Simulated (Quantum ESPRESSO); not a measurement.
# FePt₃: moments and energy under compression and expansion

Isoferroplatinum (FePt₃) (space group Pm3̄m, No. 221), with a = 3.864 Å. Three magnetic states were followed over a range of volumes, computed with PBE in Quantum ESPRESSO (a plane-wave cutoff of 544 eV and 8 × 8 × 8 k-points); the cell was scaled and nothing relaxed.

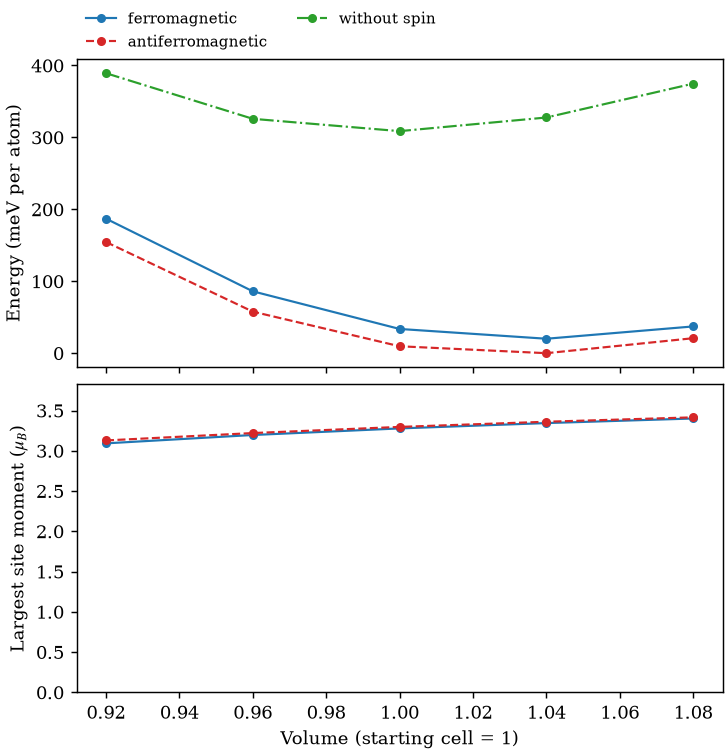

In the antiferromagnetic state 4 of 6 magnetic neighbours at 3.86 Å are antiparallel. Of the states tried, the antiferromagnetic one is lowest at every volume. In the antiferromagnetic state the largest moment grows from 3.13 to 3.42 μB as the cell expands from 0.92 to 1.08. The magnetic state wants more room: its energy is lowest near 1.03, that without spin near 1.00. This is the magnetovolume effect. Whether the real crystal orders in this way isn't compared here.

Wall times in the study that this comes from, which may hold more runs than are used here (Quantum ESPRESSO's pw.x, SCF, FePt3, cutoff 544.2 eV), all on 2 MPI ranks of Intel Xeon at 2.50GHz (Skylake/Cascade Lake), shared host:

| level | atoms | k-mesh | runs | wall time |
| --- | --- | --- | --- | --- |
| PBE, spin-polarised | 4 | 8×8×8 | 5 | 2 to 3.8 min each |
| PBE, spin-polarised | 8 | 8×4×8 | 5 | 16 to 21 min each |
| PBE | 4 | 8×8×8 | 5 | 85 s to 1.7 min each |

[This study's Quantum ESPRESSO runs used version 7.5.]
